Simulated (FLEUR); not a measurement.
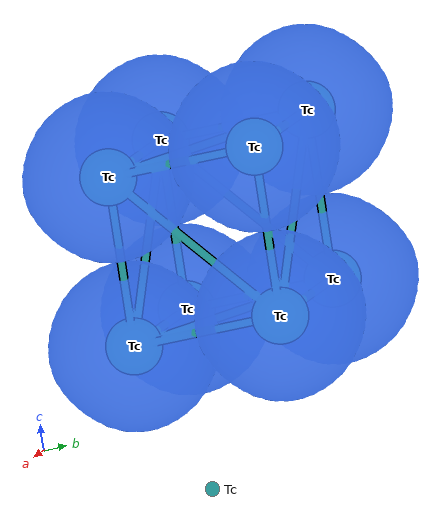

Figure. Tc. Isosurface of the electron density at 0.5 e/Å³ (blue), seen slightly off an axis. Sticks mark near contacts.

Space group P-1; changed on purpose from its base cell (cell strained at random at fixed volume).

Theory: FLEUR Kohn-Sham DFT of a periodic cell, PBE, all-electron (FLEUR).

```
Tc
1.0
     1.92525   -0.02069   -1.90282
    -0.03401    1.91380   -1.91613
     1.97312    1.94836    0.06856
Tc
1
Direct
  0.00000 0.00000 0.00000
```

### Which contacts does the surface bridge?

At this value the density breaks into separate islands. It bridges none of the near contacts. It is pinched off along the shortest Tc–Tc (2.71 Å), Tc–Tc (2.75 Å) and Tc–Tc (2.82 Å) contacts. On the grid the lowest density along these lines, outside the cores, is 0.4 e/Å³ (Tc–Tc, 2.71 Å), 0.37 e/Å³ (Tc–Tc, 2.75 Å) and 0.33 e/Å³ (Tc–Tc, 2.82 Å).

Timing: the PBE single point behind this took 4.9 min (wall time) on one thread of Arm Neoverse V1. Launch command: `inpgen -f crystal.txt -profile fastHighL; fleur_MPI`. The host was shared, so the time is rough.
